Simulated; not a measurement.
# Which line is the isotropic one? ⁷Li in LiMnP₂O₇

LiMnP₂O₇ in the triclinic space group P1. Its Mn ions each carry a spin of 2, and some of their spin density reaches the other nuclei. That density was computed with PBEsol (U = 3.9 eV on Mn), relaxed atoms and all moments parallel, and scaled down to the polarisation that a field gives above the ordering temperature, as S(S + 1)/(T − θ), with θ set to zero, which leaves the size of the shifts rough. The spread of the sidebands comes from the dipole fields of the ions. The spectra are drawn for 9.4 T (155.6 MHz) and 320 K, with lines of a set width; real ones are often much broader and then run together.

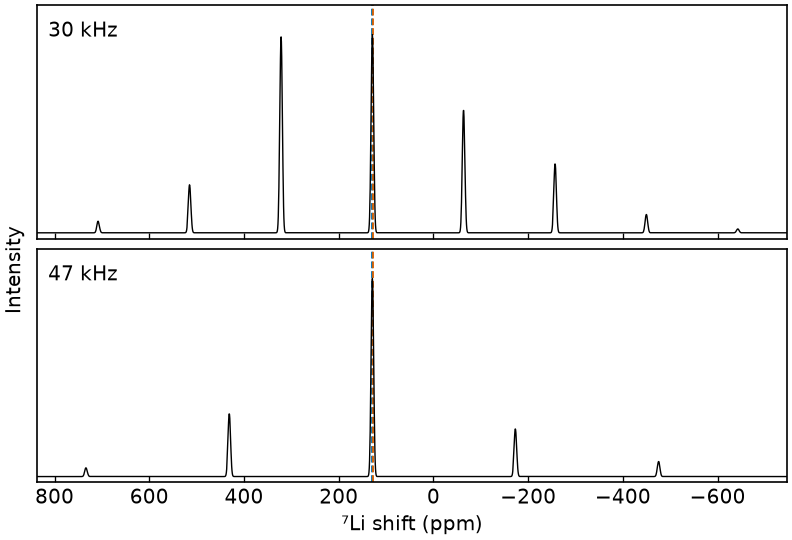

The isotropic lines stand at 130 ppm (Li(1)) and 128 ppm (Li(2)) (dashed) in both spectra. All others are sidebands, 193 ppm apart at 30 kHz and 302 ppm at 47 kHz, so they move when the rate changes and give themselves away. Faster spinning also leaves fewer of them. Orbital shifts and those from an anisotropic g aren't included. Quadrupolar couplings are left out too. The run says nothing on whether this crystal structure is the stable one.

Run time: 54 s on 4 threads of Intel Xeon Platinum 8375C at 2.90GHz (Ice Lake), shared host (SCF and fields at the nuclei, PBEsol+U, spin-polarised, LiMnP2O7, 22 atoms, k-mesh 5×4×3, cutoff 420 eV).
